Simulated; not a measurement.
# GeC+ (quartet): the correlation ladder at distance Ge1–C2 = 5.137 Å, cc-pVDZ

How much of the correlation energy of GeC+ (quartet) does each wave-function method recover here?

The runs use an electronic-structure code, Gaussian basis; cc-pVDZ, core rule «outside noble gas», up to 15 orbitals frozen.

To be run: UHF; CCSD(T) on ROHF; CCSD(T) on UHF; BCCD(T) on ROHF; CISD; CCSDT(Q) on ROHF; CCSDT(Q) on UHF; CASSCF and MRCISD+Q, 5 electrons in 5 orbitals; CASSCF and NEVPT2, 5 electrons in 5 orbitals; CASSCF and MRCISD+Q, 7 electrons in 8 orbitals; CASSCF and NEVPT2, 7 electrons in 8 orbitals; Full CI.

15 further runs of the same task are left out: 11 that didn't finish, 4 set aside as unsound or not needed.

### Step 1. The system

The geometry derives from a PBE0/def2-TZVP stationary point (not a proven minimum). One bond is set to the value named and the two fragments are kept rigid. No spin-orbit coupling is included. The filled d shell of Ge may be among the frozen orbitals whatever the setting's name suggests; the logs give the count.

2 atoms, charge 1, spin multiplicity 4.

Atoms are counted from 1 here; the program's logs count them from 0.

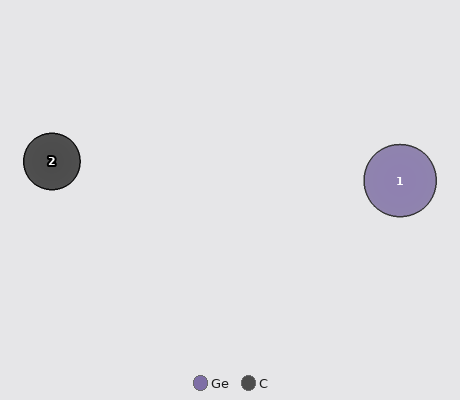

The structure; germanium purple, carbon dark grey; atoms are numbered from 1 in the order of the file.

In the tables R marks a restricted open-shell determinant and U an unrestricted one; 'pair' is the active space of 5 electrons in 5 orbitals; 'valence' is the active space of 7 electrons in 8 orbitals; energies count from the table's Hartree-Fock row.

### Step 2. UHF

Contents of in.yaml:

```yaml
crystal:
  periodic: [false, false, false]
  atoms:
    - {symbol: Ge, position_ang: [0.000000, 0.000000, 0.000000]}
    - {symbol: C, position_ang: [0.000000, 0.000000, 5.137000]}
basis:
  gaussian: {orbitals: cc-pVDZ}
total_charge: 1
magnetization: {spin_polarized: true, initial_magnetization: 3}
hamiltonian: {xc: hf}
output: {orbitals: {seedname: orbitals}}
```

Launch:

```sh
dft run in.yaml --threads 1 --pin off --events-out ev --progress --plain --max-ram 2393MiB
```

Output:

```text
Functional definition: HF
  name "HF"
  cite "Fock, Z. Phys. 61, 126 (1930) doi:10.1007/BF01340294"
  parent pbe
  exchange = exact_x
  correlation = 0
462 factors; integrals over basis functions are off by at most 3.6e-4 eV
mean field evaluation 1: about -57477.2210 eV, gradient 1.9e1 eV
mean field evaluation 2: about -57477.2942 eV, gradient 1.9e1 eV
mean field evaluation 4: about -57478.3022 eV, gradient 1.5e1 eV
mean field evaluation 8: about -57478.3025 eV, gradient 1.5e1 eV
mean field evaluation 16: about -57489.6024 eV, gradient 9.7e-6 eV
mean field evaluation 32: about -57489.6533 eV, gradient 3.0e-1 eV
mean field evaluation 64: about -57488.6051 eV, gradient 8.3e0 eV
mean field evaluation 96: about -57489.6679 eV, gradient 1.5e-1 eV
mean field evaluation 128: about -57489.6520 eV, gradient 2.2e-2 eV
mean field evaluation 160: about -57489.4653 eV, gradient 3.9e0 eV
mean field evaluation 192: about -57489.6016 eV, gradient 2.4e-1 eV
mean field evaluation 224: about -57485.4295 eV, gradient 1.0e1 eV
mean field evaluation 256: about -57489.5923 eV, gradient 1.2e-1 eV
mean field evaluation 288: about -57484.4324 eV, gradient 6.8e-1 eV
mean field evaluation 320: about -57488.9097 eV, gradient 6.6e0 eV
mean field -57489.66860499 eV, -2112.7063533363 hartree, gradient 2.9e-6 eV, S^2 3.765559; 7 other end points of the search recorded, 0 dependent functions left out
reference -57489.66860499 eV, -2112.7063533363 hartree; 20, 17 occupied and 21, 24 virtual orbitals, 462 factors
Total energy: -57489.66860499 eV, -2112.7063533363 hartree
```

Run time: 2.6 s. Hardware: 1 thread of Arm Neoverse V2, shared host.

From the report: ⟨S²⟩ of the determinant 3.766 (pure quartet: 3.75).

### Step 3. CCSD(T) on ROHF

Contents of in.yaml:

```yaml
crystal:
  periodic: [false, false, false]
  atoms:
    - {symbol: Ge, position_ang: [0.000000, 0.000000, 0.000000]}
    - {symbol: C, position_ang: [0.000000, 0.000000, 5.137000]}
basis:
  gaussian: {orbitals: cc-pVDZ}
total_charge: 1
magnetization: {spin_polarized: false, initial_magnetization: 3}
correlation: {method: ccsd_t, electrons: outside_noble_gas}
output: {forces: true}
```

The command is unchanged.

Output, cut to the lines that bear on the results:

```text
Functional definition: HF
  name "HF"
  cite "Fock, Z. Phys. 61, 126 (1930) doi:10.1007/BF01340294"
  parent pbe
[...]
462 factors; integrals over basis functions are off by at most 3.6e-4 eV
[...]
mean field -57489.46178701 eV, -2112.6987529160 hartree, gradient 2.2e-8 eV, S^2 3.750000; 30 other end points of the search recorded, 0 dependent functions left out
[...]
determinant -57489.46178701 eV, -2112.6987529160 hartree, with singles and doubles -57492.91795421 eV, -2112.8257647177 hartree
determinant -57489.45947695 eV, -2112.6986680229 hartree, with singles and doubles -57492.91586149 eV, -2112.8256878119 hartree
determinant -57489.44630371 eV, -2112.6981839149 hartree, with singles and doubles -57492.90282188 eV, -2112.8252086147 hartree
determinant -57489.39242969 eV, -2112.6962040815 hartree, with singles and doubles -57492.85260590 eV, -2112.8233632116 hartree
[...]
determinant -57489.38218143 eV, -2112.6958274647 hartree, with singles and doubles -57492.84357692 eV, -2112.8230314029 hartree
15 core orbitals not correlated: weight in the atoms' cores, before any rotation towards them, 1.000 or more for the frozen orbitals, at most 0.000 for the correlated occupied ones
reference -57489.46178701 eV, -2112.6987529160 hartree; 5, 2 occupied and 21, 24 virtual orbitals, 462 factors
second order -2.31686380 eV of doubles, -0.13456932 eV of singles
cycle   1  -3.45575190 eV  change   -1.1e-6 eV  update   1.6e-6
[...]
cycle   4  -3.45575379 eV  change  -8.2e-10 eV  update  8.1e-10
perturbative correction -0.04099516 eV, -0.0015065442 hartree
[...]
Total energy: -57492.95853596 eV, -2112.8272560697 hartree
Atom 0 at     0.000000     0.000000     0.000000 Å, force    -0.000000     0.000000     0.041338 eV/Å
Atom 1 at     0.000000     0.000000     5.137000 Å, force     0.000000    -0.000000    -0.041338 eV/Å
Dipole moment:     0.000000     0.000000    -0.758102 e Å
```

It took 14 s on 1 thread of Arm Neoverse V2, shared host.

From the report: correlation -3.4967 eV; T1 0.019; largest double amplitude 0.12.

### Step 4. CCSD(T) on UHF

Edit in.yaml of step 3 so:

```diff
@@ -8,3 +8,3 @@
 total_charge: 1
-magnetization: {spin_polarized: false, initial_magnetization: 3}
+magnetization: {spin_polarized: true, initial_magnetization: 3}
 correlation: {method: ccsd_t, electrons: outside_noble_gas}
```

Same command.

Output, cut to the lines that bear on the results:

```text
Functional definition: HF
  name "HF"
  cite "Fock, Z. Phys. 61, 126 (1930) doi:10.1007/BF01340294"
  parent pbe
[...]
462 factors; integrals over basis functions are off by at most 3.6e-4 eV
[...]
mean field -57489.66860499 eV, -2112.7063533363 hartree, gradient 1.7e-6 eV, S^2 3.765559; 34 other end points of the search recorded, 0 dependent functions left out
determinant -57489.66860499 eV, -2112.7063533363 hartree, with singles and doubles -57492.92664839 eV, -2112.8260842230 hartree
determinant -57489.66857345 eV, -2112.7063521775 hartree, with singles and doubles -57492.92661998 eV, -2112.8260831790 hartree
determinant -57489.66638113 eV, -2112.7062716112 hartree, with singles and doubles -57492.92460160 eV, -2112.8260090048 hartree
determinant -57489.66634906 eV, -2112.7062704326 hartree, with singles and doubles -57492.92457178 eV, -2112.8260079092 hartree
[...]
determinant -57489.59307566 eV, -2112.7035776848 hartree, with singles and doubles -57492.85216496 eV, -2112.8233470073 hartree
15 core orbitals not correlated: weight in the atoms' cores, before any rotation towards them, 1.000 or more for the frozen orbitals, at most 0.000 for the correlated occupied ones
reference -57489.66860499 eV, -2112.7063533363 hartree; 5, 2 occupied and 21, 24 virtual orbitals, 462 factors
second order -2.26173869 eV of doubles, -0.00000000 eV of singles
cycle   1  -3.25756273 eV  change   -1.0e-6 eV  update   1.3e-6
[...]
cycle   4  -3.25756456 eV  change   -1.1e-9 eV  update  8.1e-10
perturbative correction -0.03767245 eV, -0.0013844371 hartree
[...]
Total energy: -57492.96384200 eV, -2112.8274510630 hartree
Atom 0 at     0.000000     0.000000     0.000000 Å, force    -0.000000    -0.000000     0.041307 eV/Å
Atom 1 at     0.000000     0.000000     5.137000 Å, force    -0.000000    -0.000000    -0.041307 eV/Å
Dipole moment:    -0.000000    -0.000000    -0.758128 e Å
```

It took 17 s on 1 thread of Arm Neoverse V2, shared host.

From the report: ⟨S²⟩ of the determinant 3.766 (pure quartet: 3.75); correlation -3.2952 eV; T1 0.008; largest double amplitude 0.12.

### Step 5. BCCD(T) on ROHF

Contents of in.yaml:

```yaml
crystal:
  periodic: [false, false, false]
  atoms:
    - {symbol: Ge, position_ang: [0.000000, 0.000000, 0.000000]}
    - {symbol: C, position_ang: [0.000000, 0.000000, 5.137000]}
basis:
  gaussian: {orbitals: cc-pVDZ}
total_charge: 1
magnetization: {spin_polarized: false, initial_magnetization: 3}
correlation: {method: bccd_t, electrons: outside_noble_gas}
```

Same command.

Output, cut to the lines that bear on the results:

```text
Functional definition: HF
  name "HF"
  cite "Fock, Z. Phys. 61, 126 (1930) doi:10.1007/BF01340294"
  parent pbe
[...]
462 factors; integrals over basis functions are off by at most 3.6e-4 eV
[...]
mean field -57489.46178701 eV, -2112.6987529160 hartree, gradient 2.2e-8 eV, S^2 3.750000; 30 other end points of the search recorded, 0 dependent functions left out
[...]
determinant -57489.46178701 eV, -2112.6987529160 hartree, with singles and doubles -57492.91795421 eV, -2112.8257647177 hartree
determinant -57489.45947695 eV, -2112.6986680229 hartree, with singles and doubles -57492.91586149 eV, -2112.8256878119 hartree
determinant -57489.44630371 eV, -2112.6981839149 hartree, with singles and doubles -57492.90282188 eV, -2112.8252086147 hartree
determinant -57489.39242969 eV, -2112.6962040815 hartree, with singles and doubles -57492.85260590 eV, -2112.8233632116 hartree
[...]
determinant -57489.44630371 eV, -2112.6981839149 hartree, with singles and doubles -57492.90322023 eV, -2112.8252232540 hartree
determinant -57489.39242969 eV, -2112.6962040815 hartree, with singles and doubles -57492.85269393 eV, -2112.8233664467 hartree
determinant -57489.38218143 eV, -2112.6958274647 hartree, with singles and doubles -57492.84357692 eV, -2112.8230314029 hartree
15 core orbitals not correlated: weight in the atoms' cores, before any rotation towards them, 1.000 or more for the frozen orbitals, at most 0.000 for the correlated occupied ones
reference -57489.46178701 eV, -2112.6987529160 hartree; 5, 2 occupied and 21, 24 virtual orbitals, 462 factors
second order -2.31686380 eV of doubles, -0.13456932 eV of singles
cycle   1  -3.45937464 eV  change   -3.6e-3 eV  update   1.3e-3
[...]
cycle   7  -3.45786826 eV  change   -2.5e-6 eV  update   7.3e-6
perturbative correction -0.03903359 eV, -0.0014344581 hartree
Total energy: -57492.95868887 eV, -2112.8272616889 hartree
```

Run time: 13 s. Hardware: 1 thread of Arm Neoverse V2, shared host.

From the report: correlation -3.4969 eV; largest double amplitude 0.12.

### Step 6. CISD

Edit in.yaml of step 5 so:

```diff
@@ -9,2 +9,2 @@
 magnetization: {spin_polarized: false, initial_magnetization: 3}
-correlation: {method: bccd_t, electrons: outside_noble_gas}
+correlation: {active_space: {ras: {orbitals: [2, 3, 21], electrons: 7, max_holes: 2, max_particles: 2}, fixed_orbitals: true}}
```

The command is unchanged.

Output, cut to the lines that bear on the results:

```text
Functional definition: HF
  name "HF"
  cite "Fock, Z. Phys. 61, 126 (1930) doi:10.1007/BF01340294"
  parent pbe
[...]
462 factors; integrals over basis functions are off by at most 3.6e-4 eV
[...]
mean field -57489.46178701 eV, -2112.6987529160 hartree, gradient 2.2e-8 eV, S^2 3.750000; 25 other end points of the search recorded, 0 dependent functions left out
reference -57489.46178701 eV, -2112.6987529160 hartree; 20, 17 occupied and 21, 24 virtual orbitals, 462 factors
state -57492.75900346 eV, -2112.8199233853 hartree
Total energy: -57492.75900346 eV, -2112.8199233853 hartree
```

Wall time 5.5 s (1 thread of Arm Neoverse V2, shared host).

From the report: 6,478 determinants.

### Step 7. CCSDT(Q) on ROHF

Edit in.yaml of step 6 so:

```diff
@@ -9,2 +9,2 @@
 magnetization: {spin_polarized: false, initial_magnetization: 3}
-correlation: {active_space: {ras: {orbitals: [2, 3, 21], electrons: 7, max_holes: 2, max_particles: 2}, fixed_orbitals: true}}
+correlation: {method: ccsdt_q, electrons: outside_noble_gas}
```

The command is unchanged.

Output, cut to the lines that bear on the results:

```text
Functional definition: HF
  name "HF"
  cite "Fock, Z. Phys. 61, 126 (1930) doi:10.1007/BF01340294"
  parent pbe
[...]
721 factors; integrals over basis functions are off by at most 1.4e-7 eV
[...]
mean field -57489.46179610 eV, -2112.6987532499 hartree, gradient 4.7e-10 eV, S^2 3.750000; 30 other end points of the search recorded, 0 dependent functions left out
[...]
determinant -57489.46179610 eV, -2112.6987532499 hartree, with singles and doubles -57492.91797599 eV, -2112.8257655183 hartree
determinant -57489.45948634 eV, -2112.6986683679 hartree, with singles and doubles -57492.91588380 eV, -2112.8256886316 hartree
determinant -57489.44633592 eV, -2112.6981850989 hartree, with singles and doubles -57492.90286707 eV, -2112.8252102756 hartree
determinant -57489.39244626 eV, -2112.6962046905 hartree, with singles and doubles -57492.85263546 eV, -2112.8233642981 hartree
[...]
determinant -57489.44633592 eV, -2112.6981850989 hartree, with singles and doubles -57492.90326463 eV, -2112.8252248858 hartree
determinant -57489.39244626 eV, -2112.6962046905 hartree, with singles and doubles -57492.85272342 eV, -2112.8233675304 hartree
determinant -57489.38218730 eV, -2112.6958276803 hartree, with singles and doubles -57492.84359598 eV, -2112.8230321033 hartree
15 core orbitals not correlated: weight in the atoms' cores, before any rotation towards them, 1.000 or more for the frozen orbitals, at most 0.000 for the correlated occupied ones
reference -57489.46179610 eV, -2112.6987532499 hartree; 5, 2 occupied and 21, 24 virtual orbitals, 721 factors
second order -2.31687521 eV of doubles, -0.13457061 eV of singles
cycle   1  -3.12874411 eV  change   -6.8e-1 eV  update   7.0e-2
[...]
cycle  15  -3.51142102 eV  change   -2.2e-7 eV  update   5.8e-7
perturbative correction -0.00066115 eV, -0.0000242967 hartree
Total energy: -57492.97387827 eV, -2112.8278198891 hartree
```

It took 25 s on 1 thread of Arm Neoverse V2, shared host.

From the report: correlation -3.5121 eV; T1 0.020; largest double amplitude 0.13.

### Step 8. CCSDT(Q) on UHF

Edit in.yaml of step 7 so:

```diff
@@ -8,3 +8,3 @@
 total_charge: 1
-magnetization: {spin_polarized: false, initial_magnetization: 3}
+magnetization: {spin_polarized: true, initial_magnetization: 3}
 correlation: {method: ccsdt_q, electrons: outside_noble_gas}
```

Launched as before.

Output, cut to the lines that bear on the results:

```text
Functional definition: HF
  name "HF"
  cite "Fock, Z. Phys. 61, 126 (1930) doi:10.1007/BF01340294"
  parent pbe
[...]
721 factors; integrals over basis functions are off by at most 1.4e-7 eV
[...]
mean field -57489.66861650 eV, -2112.7063537595 hartree, gradient 3.8e-9 eV, S^2 3.765559; 32 other end points of the search recorded, 0 dependent functions left out
determinant -57489.66861650 eV, -2112.7063537595 hartree, with singles and doubles -57492.92667037 eV, -2112.8260850306 hartree
determinant -57489.66636087 eV, -2112.7062708665 hartree, with singles and doubles -57492.92459430 eV, -2112.8260087367 hartree
determinant -57489.65372787 eV, -2112.7058066125 hartree, with singles and doubles -57492.91146913 eV, -2112.8255263955 hartree
determinant -57489.60244280 eV, -2112.7039219209 hartree, with singles and doubles -57492.86042712 eV, -2112.8236506361 hartree
[...]
determinant -57489.65372787 eV, -2112.7058066125 hartree, with singles and doubles -57492.91191574 eV, -2112.8255428082 hartree
determinant -57489.60244280 eV, -2112.7039219209 hartree, with singles and doubles -57492.86133594 eV, -2112.8236840348 hartree
determinant -57489.59308439 eV, -2112.7035780056 hartree, with singles and doubles -57492.85218443 eV, -2112.8233477231 hartree
15 core orbitals not correlated: weight in the atoms' cores, before any rotation towards them, 1.000 or more for the frozen orbitals, at most 0.000 for the correlated occupied ones
reference -57489.66861650 eV, -2112.7063537595 hartree; 5, 2 occupied and 21, 24 virtual orbitals, 721 factors
second order -2.26174907 eV of doubles, -0.00000000 eV of singles
cycle   1  -2.91252764 eV  change   -6.5e-1 eV  update   7.0e-2
[...]
cycle  13  -3.30934021 eV  change    1.8e-8 eV  update   3.3e-7
perturbative correction -0.00064617 eV, -0.0000237462 hartree
Total energy: -57492.97860288 eV, -2112.8279935151 hartree
```

Wall time 28 s (1 thread of Arm Neoverse V2, shared host).

From the report: ⟨S²⟩ of the determinant 3.766 (pure quartet: 3.75); correlation -3.3100 eV; T1 0.008; largest double amplitude 0.13.

### Step 9. CASSCF and MRCISD+Q, 5 electrons in 5 orbitals

Contents of in.yaml:

```yaml
crystal:
  periodic: [false, false, false]
  atoms:
    - {symbol: Ge, position_ang: [0.000000, 0.000000, 0.000000]}
    - {symbol: C, position_ang: [0.000000, 0.000000, 5.137000]}
basis:
  gaussian: {orbitals: cc-pVDZ}
total_charge: 1
magnetization: {spin_polarized: false, initial_magnetization: 3}
correlation: {method: fic_mrcisd_q, electrons: outside_noble_gas, active_space: {window: {electrons: 5, orbitals: 5}}}
```

The command is unchanged.

Output, cut to the lines that bear on the results:

```text
Functional definition: HF
  name "HF"
  cite "Fock, Z. Phys. 61, 126 (1930) doi:10.1007/BF01340294"
  parent pbe
[...]
462 factors; integrals over basis functions are off by at most 3.6e-4 eV
[...]
mean field -57489.46178701 eV, -2112.6987529160 hartree, gradient 1.9e-6 eV, S^2 3.750000; 24 other end points of the search recorded, 0 dependent functions left out
reference -57489.46178701 eV, -2112.6987529160 hartree; 20, 17 occupied and 21, 24 virtual orbitals, 462 factors
state -57489.96561507 eV, -2112.7172682555 hartree
contracted CI cycle   1: correlation 0.00000000 eV, 0.0000000000 hartree, residual 1.13e1 eV
contracted CI cycle   2: correlation -2.78811942 eV, -0.1024614987 hartree, residual 1.68e0 eV
contracted CI cycle   3: correlation -2.85272063 eV, -0.1048355495 hartree, residual 2.66e-1 eV
contracted CI cycle   4: correlation -2.85454915 eV, -0.1049027465 hartree, residual 4.79e-2 eV
contracted CI cycle   5: correlation -2.85460789 eV, -0.1049049050 hartree, residual 9.58e-3 eV
contracted CI cycle   6: correlation -2.85461033 eV, -0.1049049947 hartree, residual 3.28e-3 eV
contracted CI cycle   7: correlation -2.85461073 eV, -0.1049050096 hartree, residual 1.93e-3 eV
contracted CI cycle   8: correlation -2.85461084 eV, -0.1049050136 hartree, residual 7.03e-4 eV
state -57489.96561507 eV, -2112.7172682555 hartree; corrected -57493.03530418 eV, -2112.8300772498 hartree
Total energy: -57493.03530418 eV, -2112.8300772498 hartree
```

Run time: 13 s. Hardware: 1 thread of Arm Neoverse V2, shared host.

From the report: 8 determinants; active occupations 1.95, 1.00, 1.00, 1.00, 0.05.

### Step 10. CASSCF and NEVPT2, 5 electrons in 5 orbitals

Edit in.yaml of step 9 so:

```diff
@@ -9,2 +9,2 @@
 magnetization: {spin_polarized: false, initial_magnetization: 3}
-correlation: {method: fic_mrcisd_q, electrons: outside_noble_gas, active_space: {window: {electrons: 5, orbitals: 5}}}
+correlation: {method: sc_nevpt2, electrons: outside_noble_gas, active_space: {window: {electrons: 5, orbitals: 5}}}
```

The command is unchanged.

Output, cut to the lines that bear on the results:

```text
Functional definition: HF
  name "HF"
  cite "Fock, Z. Phys. 61, 126 (1930) doi:10.1007/BF01340294"
  parent pbe
[...]
462 factors; integrals over basis functions are off by at most 3.6e-4 eV
[...]
mean field -57489.46178701 eV, -2112.6987529160 hartree, gradient 1.9e-6 eV, S^2 3.750000; 24 other end points of the search recorded, 0 dependent functions left out
reference -57489.46178701 eV, -2112.6987529160 hartree; 20, 17 occupied and 21, 24 virtual orbitals, 462 factors
state -57489.96561507 eV, -2112.7172682555 hartree
state -57489.96561507 eV, -2112.7172682555 hartree; corrected -57492.15848526 eV, -2112.7978547488 hartree
Total energy: -57492.15848526 eV, -2112.7978547488 hartree
```

It took 13 s on 1 thread of Arm Neoverse V2, shared host.

From the report: 8 determinants; active occupations 1.95, 1.00, 1.00, 1.00, 0.05.

### Step 11. CASSCF and MRCISD+Q, 7 electrons in 8 orbitals

Contents of in.yaml:

```yaml
crystal:
  periodic: [false, false, false]
  atoms:
    - {symbol: Ge, position_ang: [0.000000, 0.000000, 0.000000]}
    - {symbol: C, position_ang: [0.000000, 0.000000, 5.137000]}
basis:
  gaussian: {orbitals: cc-pVDZ}
total_charge: 1
magnetization: {spin_polarized: false, initial_magnetization: 3}
correlation: {method: fic_mrcisd_q, electrons: outside_noble_gas, active_space: {window: {electrons: 7, orbitals: 8}, shells: [{species: C, l: s, shell: 2}, {species: C, l: p, shell: 2}, {species: Ge, l: s, shell: 4}, {species: Ge, l: p, shell: 4}]}}
```

Same command.

Output, cut to the lines that bear on the results:

```text
Functional definition: HF
  name "HF"
  cite "Fock, Z. Phys. 61, 126 (1930) doi:10.1007/BF01340294"
  parent pbe
[...]
721 factors; integrals over basis functions are off by at most 1.4e-7 eV
[...]
mean field -57489.46179610 eV, -2112.6987532499 hartree, gradient 2.4e-6 eV, S^2 3.750000; 24 other end points of the search recorded, 0 dependent functions left out
reference -57489.46179610 eV, -2112.6987532499 hartree; 20, 17 occupied and 21, 24 virtual orbitals, 721 factors
state -57490.63705207 eV, -2112.7419431102 hartree
contracted CI cycle   1: correlation 0.00000000 eV, 0.0000000000 hartree, residual 1.05e1 eV
contracted CI cycle   2: correlation -2.20505835 eV, -0.0810343998 hartree, residual 1.64e0 eV
contracted CI cycle   3: correlation -2.25395504 eV, -0.0828313201 hartree, residual 1.86e-1 eV
contracted CI cycle   4: correlation -2.25469005 eV, -0.0828583310 hartree, residual 3.57e-2 eV
contracted CI cycle   5: correlation -2.25471532 eV, -0.0828592597 hartree, residual 6.32e-3 eV
contracted CI cycle   6: correlation -2.25471620 eV, -0.0828592920 hartree, residual 1.65e-3 eV
contracted CI cycle   7: correlation -2.25471625 eV, -0.0828592940 hartree, residual 3.37e-4 eV
state -57490.63705207 eV, -2112.7419431102 hartree; corrected -57493.00815692 eV, -2112.8290796061 hartree
Total energy: -57493.00815692 eV, -2112.8290796061 hartree
Checks for a lower state left out: starts, orbital_swaps
```

It took 7.5 s on 1 thread of Arm Neoverse V2, shared host.

From the report: 384 determinants; active occupations 1.95, 1.94, 1.00, 1.00, 1.00, 0.05, 0.03, 0.03.

(Continued in part 2 of 2.)
